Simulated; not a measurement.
# CaO: thermal expansion from first principles

Lime (CaO, space group Fm3̄m, No. 225), with a = 4.708 Å. Computed with LDA phonons in the quasi-harmonic approximation.

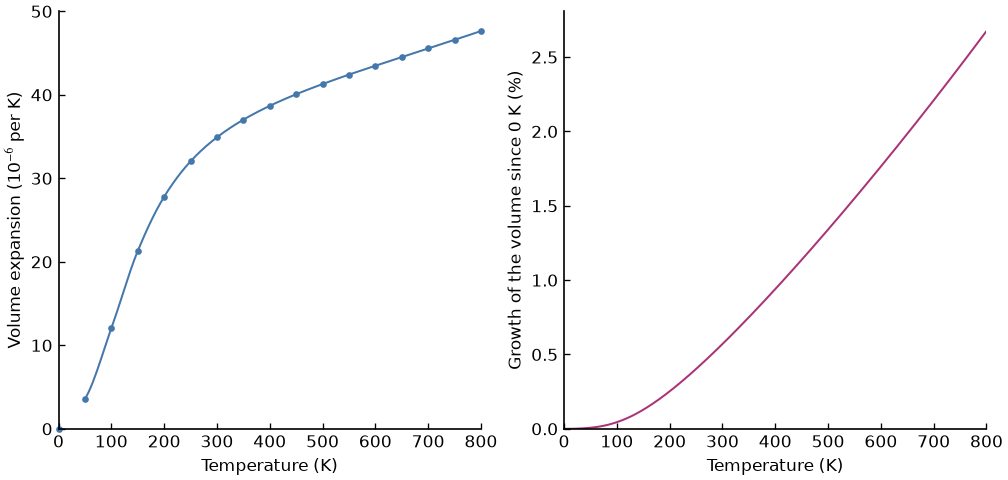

At 300 K the volume grows by 34.9 × 10⁻⁶ per kelvin, which is 11.6 × 10⁻⁶ for a length. From 0 to 800 K the volume grows by 2.68 % in all. The quasi-harmonic approximation behind this lets the phonons depend on the volume and on nothing else, which fails near melting.

Wall times in the study that this comes from, which may hold more runs than are used here (unnamed code, LDA, CaO, 2 atoms), all on 8 threads of AMD EPYC 7R43 (Zen 3), shared host:

| run | k-mesh | cutoff | q-mesh | runs | wall time |
| --- | --- | --- | --- | --- | --- |
| SCF | 6×6×6 | 420 eV | – | 1 | 0.23 s |
| cell relaxation | 8×8×8 | 420 eV | – | 2 | 0.42 to 1.2 s each |
| cell relaxation | 8×8×8 | 550 eV | – | 1 | 0.48 s |
| DFPT phonons and thermal expansion | 8×8×8 | 550 eV | 4×4×4 | 1 | 2 min |
